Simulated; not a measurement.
## The complex V_Al-V_O in Al2O3 (R-3c) at charge −2

Wanted: the geometry of V_Al-V_O at charge −2 in Al2O3 (R-3c), and the states that it brings. We take a cell of 80 host atoms with 1 Al and 1 O taken out.

Method: plane-wave PAW DFT, PBEsol; relaxation and single points of a defect supercell at fixed charge in a uniform background.

## Step 1: The structure

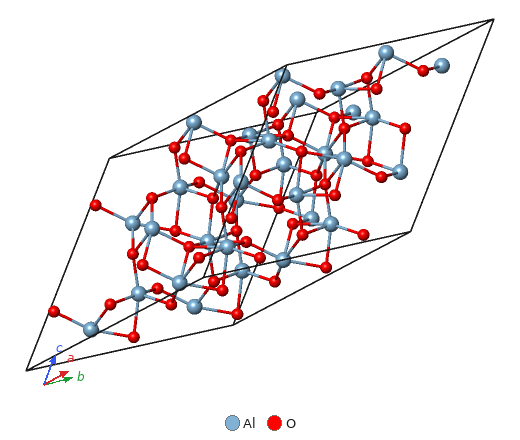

Start, viewed from a free direction; aluminium light blue, oxygen red. Some periodic images of atoms are drawn too.

The cell holds 78 atoms: 31 Al and 47 O. Cell: a = 10.278 Å, b = 10.278 Å, c = 10.278 Å, α = 55.3°, β = 55.3°, γ = 55.3°. It derives from Al2O3 (space group R-3c). Nearest the centre at fractional (0.526, 0.352, 0.449): O17 at 2.13 Å, O46 at 2.19 Å, Al51 at 2.24 Å, O19 at 2.24 Å, O25 at 2.24 Å, Al40 at 2.47 Å, Al52 at 2.69 Å, O15 at 2.75 Å. The cell carries charge −2.

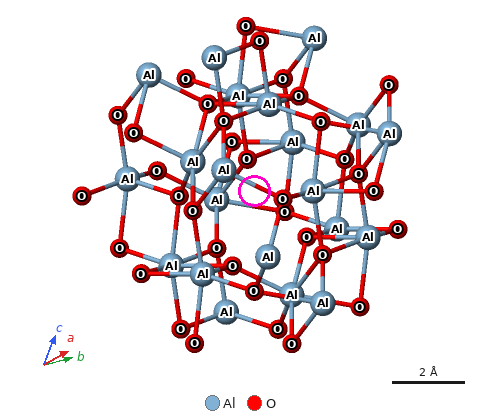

The atoms within 5 Å of the centre. A ring marks the centre wherever it is empty.

The host's dielectric constants go in as inputs: (3.29, 3.29, 3.26) for the electrons alone, (9.66, 9.66, 11.75) with the ions, from a response run on this crystal (DFPT, PBEsol) at that run's own cell.

The cell's shortest repeat is 9.5 Å.

The run is spin-polarised, with the moment locked to 1 μB.

## Step 2: Relaxing the atoms, PBEsol

Each atom starts 0.05 Å or so off its site in a random direction. Forces are taken at one point at (¼, ¼, ¼). The cell holds 2 electrons more than the neutral one, with a uniform background that keeps it neutral on the whole. The electron count is odd, so at least one spin is unpaired; this run locks the moment at 1 μB.

File qm2_M1.relax/input.yaml:

```yaml
crystal:
  lattice:
    - [4.77330533, 2.75586912, 8.67524507]
    - [-4.77330533, 2.75586912, 8.67524507]
    - [0.0, -5.51173823, 8.67524507]
  atoms:
    - { symbol: Al, position: [0.3239766, 0.3239766, 0.3239766] }
    - { symbol: Al, position: [0.0739766, 0.0739766, 0.0739766] }
    - { symbol: Al, position: [0.1760234, 0.1760234, 0.1760234] }
    - { symbol: O, position: [0.22208415, 0.02791585, 0.375] }
    - { symbol: O, position: [0.47208415, 0.125, 0.27791585] }
    - { symbol: O, position: [0.02791585, 0.375, 0.22208415] }
    - { symbol: O, position: [0.375, 0.22208415, 0.02791585] }
    - { symbol: O, position: [0.125, 0.27791585, 0.47208415] }
    - { symbol: O, position: [0.27791585, 0.47208415, 0.125] }
    - { symbol: Al, position: [0.3239766, 0.3239766, 0.8239766] }
    - { symbol: Al, position: [0.4260234, 0.4260234, 0.9260234] }
    - { symbol: Al, position: [0.0739766, 0.0739766, 0.5739766] }
    - { symbol: Al, position: [0.1760234, 0.1760234, 0.6760234] }
    - { symbol: O, position: [0.22208415, 0.02791585, 0.875] }
    - { symbol: O, position: [0.47208415, 0.125, 0.77791585] }
    - { symbol: O, position: [0.02791585, 0.375, 0.72208415] }
    - { symbol: O, position: [0.375, 0.22208415, 0.52791585] }
    - { symbol: O, position: [0.125, 0.27791585, 0.97208415] }
    - { symbol: O, position: [0.27791585, 0.47208415, 0.625] }
    - { symbol: Al, position: [0.3239766, 0.8239766, 0.3239766] }
    - { symbol: Al, position: [0.4260234, 0.9260234, 0.4260234] }
    - { symbol: Al, position: [0.0739766, 0.5739766, 0.0739766] }
    - { symbol: Al, position: [0.1760234, 0.6760234, 0.1760234] }
    - { symbol: O, position: [0.22208415, 0.52791585, 0.375] }
    - { symbol: O, position: [0.47208415, 0.625, 0.27791585] }
    - { symbol: O, position: [0.02791585, 0.875, 0.22208415] }
    - { symbol: O, position: [0.375, 0.72208415, 0.02791585] }
    - { symbol: O, position: [0.125, 0.77791585, 0.47208415] }
    - { symbol: O, position: [0.27791585, 0.97208415, 0.125] }
    - { symbol: Al, position: [0.3239766, 0.8239766, 0.8239766] }
    - { symbol: Al, position: [0.4260234, 0.9260234, 0.9260234] }
    - { symbol: Al, position: [0.0739766, 0.5739766, 0.5739766] }
    - { symbol: Al, position: [0.1760234, 0.6760234, 0.6760234] }
    - { symbol: O, position: [0.22208415, 0.52791585, 0.875] }
    - { symbol: O, position: [0.47208415, 0.625, 0.77791585] }
    - { symbol: O, position: [0.02791585, 0.875, 0.72208415] }
    - { symbol: O, position: [0.375, 0.72208415, 0.52791585] }
    - { symbol: O, position: [0.125, 0.77791585, 0.97208415] }
    - { symbol: O, position: [0.27791585, 0.97208415, 0.625] }
    - { symbol: Al, position: [0.8239766, 0.3239766, 0.3239766] }
    - { symbol: Al, position: [0.9260234, 0.4260234, 0.4260234] }
    - { symbol: Al, position: [0.5739766, 0.0739766, 0.0739766] }
    - { symbol: Al, position: [0.6760234, 0.1760234, 0.1760234] }
    - { symbol: O, position: [0.72208415, 0.02791585, 0.375] }
    - { symbol: O, position: [0.97208415, 0.125, 0.27791585] }
    - { symbol: O, position: [0.52791585, 0.375, 0.22208415] }
    - { symbol: O, position: [0.875, 0.22208415, 0.02791585] }
    - { symbol: O, position: [0.77791585, 0.47208415, 0.125] }
    - { symbol: Al, position: [0.8239766, 0.3239766, 0.8239766] }
    - { symbol: Al, position: [0.9260234, 0.4260234, 0.9260234] }
    - { symbol: Al, position: [0.5739766, 0.0739766, 0.5739766] }
    - { symbol: Al, position: [0.6760234, 0.1760234, 0.6760234] }
    - { symbol: O, position: [0.72208415, 0.02791585, 0.875] }
    - { symbol: O, position: [0.97208415, 0.125, 0.77791585] }
    - { symbol: O, position: [0.52791585, 0.375, 0.72208415] }
    - { symbol: O, position: [0.875, 0.22208415, 0.52791585] }
    - { symbol: O, position: [0.625, 0.27791585, 0.97208415] }
    - { symbol: O, position: [0.77791585, 0.47208415, 0.625] }
    - { symbol: Al, position: [0.8239766, 0.8239766, 0.3239766] }
    - { symbol: Al, position: [0.9260234, 0.9260234, 0.4260234] }
    - { symbol: Al, position: [0.5739766, 0.5739766, 0.0739766] }
    - { symbol: Al, position: [0.6760234, 0.6760234, 0.1760234] }
    - { symbol: O, position: [0.72208415, 0.52791585, 0.375] }
    - { symbol: O, position: [0.97208415, 0.625, 0.27791585] }
    - { symbol: O, position: [0.52791585, 0.875, 0.22208415] }
    - { symbol: O, position: [0.875, 0.72208415, 0.02791585] }
    - { symbol: O, position: [0.625, 0.77791585, 0.47208415] }
    - { symbol: O, position: [0.77791585, 0.97208415, 0.125] }
    - { symbol: Al, position: [0.8239766, 0.8239766, 0.8239766] }
    - { symbol: Al, position: [0.9260234, 0.9260234, 0.9260234] }
    - { symbol: Al, position: [0.5739766, 0.5739766, 0.5739766] }
    - { symbol: Al, position: [0.6760234, 0.6760234, 0.6760234] }
    - { symbol: O, position: [0.72208415, 0.52791585, 0.875] }
    - { symbol: O, position: [0.97208415, 0.625, 0.77791585] }
    - { symbol: O, position: [0.52791585, 0.875, 0.72208415] }
    - { symbol: O, position: [0.875, 0.72208415, 0.52791585] }
    - { symbol: O, position: [0.625, 0.77791585, 0.97208415] }
    - { symbol: O, position: [0.77791585, 0.97208415, 0.625] }
  host:
    repeats: [2, 2, 2]
    atoms:
      - { symbol: Al, position: [0.6479532, 0.6479532, 0.6479532] }
      - { symbol: Al, position: [0.8520468, 0.8520468, 0.8520468] }
      # ... 8 more atoms of the perfect host
total_charge: -2
basis:
  ecutwfc: 420
  xc_grid: 2
hamiltonian:
  xc: pbesol
  pseudopotentials: { kind: paw, paw: { folder: soft_1 }, xc_functional: pbe }
kpoints:
  mp_grid: { grid: [1, 1, 1], shift: [0.25, 0.25, 0.25] }
magnetization:
  spin_polarized: true
  initial_magnetization: 1
  spin_locking: { lock_magnetization: hard }
scf:
  occupations: { method: fixed }
  max_iter: 80
output:
  forces: true
  charged_corrections:
    epsilon: [3.29, 3.29, 3.26]
    static_epsilon: [9.66, 9.66, 11.75]
    defect_position: [0.525512, 0.35197, 0.449054]
relax:
  f_tol: 0.02
  max_steps: 80
  random_displacement: { amplitude: 0.05, seed: 6136 }
checkpoint:
  write: "../qm2_M1.relax.run"
  compress: false
  write_wavefunctions: true
  write_every: 100000
```

On the command line:

```console
> dft run input.yaml --threads 4 --pin off --max-ram 7536MiB --backend cpu --events-out ev --progress --plain --runs-dir out
```

Numbers of over 12 decimals in the logs are rounded to 6 here.

The program printed:

```text
[... repeated set-up lines and file paths are left out, and long positions are rounded to six places ...]
Engine: dft, aarch64-unknown-linux-gnu
Pseudopotentials: kind: paw
Pseudopotential: Al, paw, valence charge 3, recommended cutoff 420 eV (normal), soft_1/Al.paw
Pseudopotential: O, paw, valence charge 6, recommended cutoff 420 eV (normal), soft_1/O.paw
Functional definition: PBEsol
  exchange = pbesol_x
  correlation = pbesol_c
Crystal: 78 atoms, lattice volume = 684.717 Å³
Basis set: ecut = 420 eV, 13355 PW (Γ), exchange–correlation on 144×144×144 points (8 copies of the dense FFT grid, shifted against one another)
Bands: 267, of which v1, the nominal top of the filled ones, is band 189 counted from 1 (188 counted from 0)
Symmetry: 1 space group operations
k-points: 1
Non-local potential: Al, projectors of the file, l = 0: 2, l = 1: 2, l = 2: 1
Non-local potential: O, projectors of the file, l = 0: 2, l = 1: 2, l = 2: 1
PAW form: soft (Blöchl's): semilocal exchange-correlation on the pseudo side does not see the compensation charge
PAW frozen core: Al, regenerated for the run's functional, and the local potential with it (the file was generated under x = pbe(κ = 0.804, μ = 0.219515), c = pbe(β = 0.066725))
PAW frozen core: O, regenerated for the run's functional, and the local potential with it (the file was generated under x = pbe(κ = 0.804, μ = 0.219515), c = pbe(β = 0.066725))
PAW one-centre angular grid: Al, 110 points (default); XC on 64 Gauss nodes
PAW one-centre angular grid: O, 110 points (default); XC on 64 Gauss nodes
Initial density: superposition of atomic densities (chi_scale 0.1, normalization cell, long waves kept (reshape's long-wave potential 0.19 eV rms))
Starting moments: Σ|m| = 1 μB on 78 of 78 sites
Initial wavefunctions: pseudopotential atomic-orbital guess
Functional: x = pbesol(κ = 0.804, μ = 0.123457), c = pbesol(β = 0.046)
SCF iter   1: F=—  HF=-42732.712191 eV  |F-HF|=—  |Δ(HF+E_count)|=         —  Δρ=5.37e-2 (↑5.27e-2 ↓5.37e-2)  dr2=7.71e1  dr2_m=1.01e-1  M=1.000 μB ∫|m|=1.011 μB  β_m=0.30  ethr=3.10e-3  ⟨swp⟩=5.0  Hψ=1608  notcnv=0  defer=150
preconditioner: auto → Resta (q_TF=auto, 2.470 Å⁻¹)  ε∞=3.3  [insulator: Δε(μ)=2.656 eV  Ē_g=18.025 eV  n_scr=174 (ndim 8)  ℏωp=27.6 eV  f_vac=0.000  ε∞_Penn≈3.3]
spin=Collinear: Resta preconditioning applied to the charge; magnetization (m = ρ↑ − ρ↓) channel mixes plain (no charge-response kernel on spin).
SCF iter   2: F=—  HF=-42717.173339 eV  |F-HF|=—  |Δ(HF+E_count)|=    1.55e1  Δρ=2.71e-2 (↑2.65e-2 ↓2.71e-2)  dr2=2.00e1  dr2_m=5.52e-2  M=1.000 μB ∫|m|=1.014 μB  β_m=0.44  ethr=3.10e-3  ⟨swp⟩=2.0  Hψ=892  notcnv=0  defer=150
SCF iter   3: F=—  HF=-42712.195538 eV  |F-HF|=—  |Δ(HF+E_count)|=    4.98e0  Δρ=1.17e-2 (↑1.17e-2 ↓1.17e-2)  dr2=2.01e0  dr2_m=9.77e-3  M=1.000 μB ∫|m|=1.023 μB  β_m=0.68  ethr=3.10e-3  ⟨swp⟩=2.0  Hψ=784  notcnv=0  defer=152
SCF iter   4: F=—  HF=-42711.832436 eV  |F-HF|=—  |Δ(HF+E_count)|=   3.63e-1  Δρ=1.13e-3 (↑1.13e-3 ↓1.12e-3)  dr2=2.22e-2  dr2_m=3.53e-5  M=1.000 μB ∫|m|=1.036 μB  β_m=0.72  ethr=5.33e-4  ⟨swp⟩=4.0  Hψ=805  notcnv=0  defer=153
SCF iter   5: F=—  HF=-42711.836840 eV  |F-HF|=—  |Δ(HF+E_count)|=   4.40e-3  Δρ=4.97e-4 (↑4.97e-4 ↓4.92e-4)  dr2=5.32e-3  dr2_m=6.35e-6  M=1.000 μB ∫|m|=1.033 μB  β_m=0.72  ethr=5.90e-6  ⟨swp⟩=2.5  Hψ=780  notcnv=0  defer=153
SCF iter   6: F=—  HF=-42711.837701 eV  |F-HF|=—  |Δ(HF+E_count)|=   8.60e-4  Δρ=2.14e-4 (↑2.14e-4 ↓2.08e-4)  dr2=9.02e-4  dr2_m=1.86e-6  M=1.000 μB ∫|m|=1.032 μB  β_m=0.76  ethr=1.41e-6  ⟨swp⟩=2.0  Hψ=761  notcnv=0  defer=153
SCF iter   7: F=—  HF=-42711.837798 eV  |F-HF|=—  |Δ(HF+E_count)|=   9.77e-5  Δρ=6.49e-5 (↑6.49e-5 ↓6.26e-5)  dr2=9.38e-5  dr2_m=1.62e-7  M=1.000 μB ∫|m|=1.032 μB  β_m=0.75  ethr=2.39e-7  ⟨swp⟩=2.0  Hψ=680  notcnv=0  defer=153
SCF iter   8: F=—  HF=-42711.837811 eV  |F-HF|=—  |Δ(HF+E_count)|=   1.23e-5  Δρ=2.70e-5 (↑2.61e-5 ↓2.70e-5)  dr2=1.52e-5  dr2_m=2.28e-8  M=1.000 μB ∫|m|=1.032 μB  β_m=0.71  ethr=2.65e-9  ⟨swp⟩=5.0  Hψ=1586  notcnv=0
SCF iter   9: F=-42711.837811 eV  HF=-42711.837811 eV  |F-HF|=5.01e-8  |Δ(HF+E_count)|=   1.52e-7  Δρ=4.92e-6 (↑4.92e-6 ↓4.81e-6)  dr2=5.79e-7  dr2_m=2.47e-9  M=1.000 μB ∫|m|=1.032 μB  ethr=2.65e-9  ⟨swp⟩=4.0  Hψ=1238  notcnv=0
SCF 1 converged in 9 iterations: F = -42711.837811 eV  dr2 = 5.79e-7
  greatest PAW one-centre occupation: 0.862 electrons in one spin orbital (limit 2), on the O atom at site 77 (counted from 0), in its partial waves of l = 0
relax step   1: F+E_penalty+E_count = -42711.83781086 eV  Δ(F+E_penalty+E_count) = +0.000e0 eV  max|allowed force component| = 5.302e0 eV/Å  Δτ_max = 0.0000 Å  (9 SCF iters, dr2 threshold 1.00e-5 eV, accepted)
[... the SCF cycles and remarks between the steps are left out from here to the last step ...]
relax step   2: F+E_penalty+E_count = -42715.42435591 eV  Δ(F+E_penalty+E_count) = -3.587e0 eV  max|allowed force component| = 3.452e0 eV/Å  Δτ_max = 0.1499 Å  (6 SCF iters, dr2 threshold 1.00e-4 eV, accepted)
relax step   3: F+E_penalty+E_count = -42717.02959781 eV  Δ(F+E_penalty+E_count) = -1.605e0 eV  max|allowed force component| = 4.225e-1 eV/Å  Δτ_max = 0.1590 Å  (6 SCF iters, dr2 threshold 1.00e-4 eV, accepted)
relax step   4: F+E_penalty+E_count = -42717.11607292 eV  Δ(F+E_penalty+E_count) = -8.648e-2 eV  max|allowed force component| = 1.167e-1 eV/Å  Δτ_max = 0.0326 Å  (5 SCF iters, dr2 threshold 1.12e-5 eV, accepted)
relax step   5: F+E_penalty+E_count = -42717.11902598 eV  Δ(F+E_penalty+E_count) = -2.953e-3 eV  max|allowed force component| = 1.986e-2 eV/Å  Δτ_max = 0.0102 Å  (5 SCF iters, dr2 threshold 8.51e-7 eV, accepted)
iter 1 solved again at ethr=4.30e-11 eV; its pass at ethr=3.10e-3 eV (dr2=1.62e-7 eV) is discarded
SCF iter   1: F=—  HF=-42717.119026 eV  |F-HF|=—  |Δ(HF+E_count)|=         —  Δρ=2.52e-6 (↑2.41e-6 ↓2.52e-6)  dr2=1.63e-7  dr2_m=1.06e-9  M=1.000 μB ∫|m|=1.031 μB  β_m=0.30  ethr=4.30e-11  ⟨swp⟩=1.0  Hψ=1216  notcnv=0  defer=148
iter 2 did not close the SCF: its close was put off for a magnetic moment that had not settled (scf_convergence_deferred on its scf_iter line)
SCF iter   2: F=-42717.119026 eV  HF=-42717.119026 eV  |F-HF|=1.31e-8  |Δ(HF+E_count)|=   1.02e-8  Δρ=1.57e-6 (↑1.52e-6 ↓1.57e-6)  dr2=7.68e-8  dr2_m=6.38e-10  M=1.000 μB ∫|m|=1.031 μB  β_m=0.55  ethr=2.65e-11  ⟨swp⟩=2.0  Hψ=1217  notcnv=0
SCF iter   3: F=-42717.119026 eV  HF=-42717.119026 eV  |F-HF|=1.25e-9  |Δ(HF+E_count)|=   1.88e-9  Δρ=5.98e-7 (↑5.83e-7 ↓5.98e-7)  dr2=1.23e-8  dr2_m=8.39e-11  M=1.000 μB ∫|m|=1.031 μB  ethr=2.04e-11  ⟨swp⟩=1.0  Hψ=1221  notcnv=0
SCF 6 converged in 3 iterations: F = -42717.119026 eV  dr2 = 1.23e-8
relax step   6: F+E_penalty+E_count = -42717.11902603 eV  Δ(F+E_penalty+E_count) = -4.713e-8 eV  max|allowed force component| = 1.994e-2 eV/Å  Δτ_max = 0.0000 Å  (3 SCF iters, accepted)
NSCF: frozen V_eff on 1 k-points
the band table was solved once a step of the walk had ended and its energy, with any forces and stress, was formed, with the checks that follow a solve (2812 applications of the Hamiltonian). They found nothing against the state; [...]
SCF converged after 3 iterations
Magnetization: 1.0000 μB (189.0000 up, 188.0000 down)
Absolute magnetization: 1.0347 μB (∫|ρ↑−ρ↓|, with the PAW one-centre terms)
Spin contamination: 0.0018 ħ² per cell (⟨S²⟩ above its minimum at these occupations)
Per-site moments (μB) at R_I (Å): [(0.000116725, 0.759713), (0.000321442, 0.763249), (0.000324276, 0.765666), [... 75 left out ...]
Free energy (F): -42717.119026 eV
Harris-Foulkes:  -42717.119026 eV  (|F-HF|=1.25e-9)
Internal energy: -42717.119026 eV  (E = F + TS)
E sigma→0 (E₀):  -42717.119026 eV
Fermi energy:    10.105690 (↑ 10.105690, ↓ 7.948406) eV
--- Per-component energies (eV) ---
  E_band       = 323.937902
  E_kinetic    = 8920.097248
  E_local      = -16138.122883  (includes V_loc(G=0)·N_el)
  E_nonlocal   = 2773.397431
  E_hartree    = 6131.731026
  E_xc         = -4585.641015
  E_vxc        = -5311.690285  (∫ρ·V_xc dr)
  E_paw        = -21569.043277  (= ΣΔE_a)
  E_vpaw       = -2183.242604  (= ΣTr[D̂ρ^β])
  E_aug_tail   = 0.037287  (compensation charges beyond the density's cutoff)
  E_ewald      = -18251.826686
  E_core_change = 2.251843  (= ΣΔE_core)
  E_smearing   = -0.000000  (= −TS)
  E_closure    = -0.000000  (closes the sum)
  E_deformation_potential = -36.101194  (in the stress; not in F)
  Σ components = -42717.119026   (vs F -42717.119026, Δ=0.00e0)
--- Forces (eV/Å), atoms counted from 1 ---
  atom   1  Al    -0.00152754    -0.00891168     0.00128176
  atom   2  Al    -0.00049876    -0.00523265     0.00163471
  [... 12 atoms left out ...]
  atom  15  O      0.00349590    -0.01993556    -0.00764290
  [... 1 atom left out ...]
  atom  17  O      0.00778301     0.00037083     0.00136392
  [... 1 atom left out ...]
  atom  19  O      0.00415552     0.00332490     0.00260375
  [... 4 atoms left out ...]
  atom  24  O      0.00111719     0.00861787     0.00405985
  atom  25  O      0.00095869    -0.00185780    -0.00204561
  [... 14 atoms left out ...]
  atom  40  Al     0.00277633    -0.00489402    -0.00698671
  [... 5 atoms left out ...]
  atom  46  O     -0.00925936     0.00218622     0.00035133
  [... 1 atom left out ...]
  atom  48  O     -0.00339572     0.00603610    -0.00143400
  [... 2 atoms left out ...]
  atom  51  Al     0.00269729     0.00008917    -0.00015482
  atom  52  Al    -0.00149359     0.00926165    -0.00231497
  [... 26 atoms left out ...]
  max |Σ_I F_I| component: 1.64e-5 eV/Å
--- Charged-cell corrections in eV (Makov–Payne, q = -2.000 e, ε = [9.660, 9.660, 11.750]) ---
  F (periodic)     = -42717.119026  (uncorrected; the corrections below are reported, never added to it)
  E_corr1          = +0.915199  (monopole, q²α_M/2ε̄L, of the cell on which ε is isotropic)
  F Makov-Payne    = -42716.203827  (F + E_corr1; no measured alignment; for a localised charge, not one spread in a band: unchecked)
  no potential alignment in this run, which stands beside a crystal: run the host's input off dft write-host-input, and read the two finished runs by dft place-levels (neither reads a slab, a wire or a sheet, whose cell leaves a vacuum)
--- Band table (eV) ---
  k-point 0 ↑: bands = ["-11.9723", "-11.4494", "-11.1090", "-11.0377", [... 259 left out ...] "20.0265", "20.1158", "20.1718", "20.2158"]
  k-point 0 ↓: bands = ["-11.9648", "-11.4404", "-11.1008", "-11.0309", [... 259 left out ...] "20.0563", "20.1330", "20.1852", "20.2352"]
--- Relaxed structure (6 steps of the walk, 6 accepted, 0 SCFs on fresh bases) ---
  F+E_penalty+E_count = -42717.11902603 eV   max|allowed force component| = 1.994e-2 eV/Å
  atoms:
    - { symbol: Al, position: [0.333290, 0.331633, 0.332350] }
    - { symbol: Al, position: [0.074242, 0.074968, 0.073271] }
    [... 12 atoms left out ...]
    - { symbol: O, position: [0.475137, 0.128416, 0.770696] }
    [... 1 atom left out ...]
    - { symbol: O, position: [0.372757, 0.207477, 0.534078] }
    [... 1 atom left out ...]
    - { symbol: O, position: [0.265070, 0.477993, 0.637850] }
    [... 4 atoms left out ...]
    - { symbol: O, position: [0.208373, 0.532459, 0.370222] }
    - { symbol: O, position: [0.478457, 0.638590, 0.264226] }
    [... 14 atoms left out ...]
    - { symbol: Al, position: [0.826869, 0.325679, 0.322333] }
    [... 5 atoms left out ...]
    - { symbol: O, position: [0.534838, 0.367952, 0.211695] }
    [... 1 atom left out ...]
    - { symbol: O, position: [0.780119, 0.470056, 0.125678] }
    [... 2 atoms left out ...]
    - { symbol: Al, position: [0.563746, 0.076298, 0.574434] }
    - { symbol: Al, position: [0.678964, 0.172698, 0.680177] }
    [... 26 atoms left out ...]
```

Run time: 78 s. Hardware: 4 threads of Arm Neoverse V2, shared host; peak memory 2.2 GiB; 5 min of CPU time.

(Continued in part 2 of 2.)

[Logs are printed without paths, hosts, clocks, repeated set-up lines and the standing remarks that a program may print on its own settings, such as how far it seeks lower states.]

[Hosts, paths, dates, database ids (printed as entryN), source tags and the programs' standing remarks are cut or masked in the printed files.]

[A defect's name tells the site on which it was built; relaxed atoms can leave that site.]

[For some hosts the program warned that the k-mesh of the response run may be too coarse for force constants and the static dielectric constant; such warnings are not shown here.]
